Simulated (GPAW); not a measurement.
# Energy loss in PbTe at growing momentum

PbTe (space group Fm3̄m, No. 225); a = 6.462 Å. GPAW computed the loss function with LDA in the random-phase approximation, with local fields, on 16 × 16 × 16 k-points and with Lorentzian lines of 0.10 eV full width. Each curve belongs to one momentum that the fast electron hands over, and is widened by a Gaussian of 0.8 eV, much as a spectrometer would do.

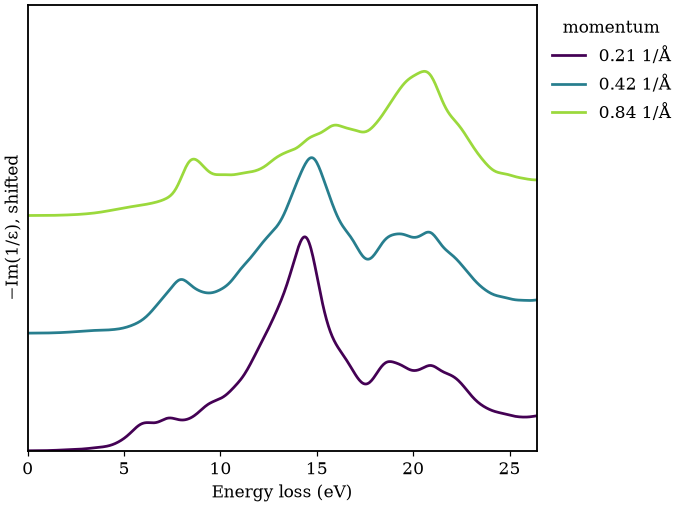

| momentum (1/Å) | highest point (eV) | its height |
| --- | --- | --- |
| 0.21 | 14.4 | 2.41 |
| 0.42 | 14.8 | 1.98 |
| 0.84 | 20.6 | 1.62 |

The highest point moves up with momentum, from 14.4 to 20.6 eV. Such a step can come from weight that passes from one maximum to another, rather than from one excitation that shifts. The momentum points along a body diagonal of the cube.

Measured cost of this study's runs, whether or not they are used above (GPAW, LDA, TePb, 2 atoms, cutoff 400 eV), all on 1 thread of Arm Neoverse V2, shared host:

| run | k-mesh | local-field cutoff | wall time |
| --- | --- | --- | --- |
| SCF | 6×6×6 | – | 5.2 s |
| states at fixed density | 16×16×16 | – | 3.9 min |
| loss spectrum | 16×16×16 | 50 eV | 2.5 min |

Each time is that of one step. Some steps read the files of earlier runs, which need not all be listed here.
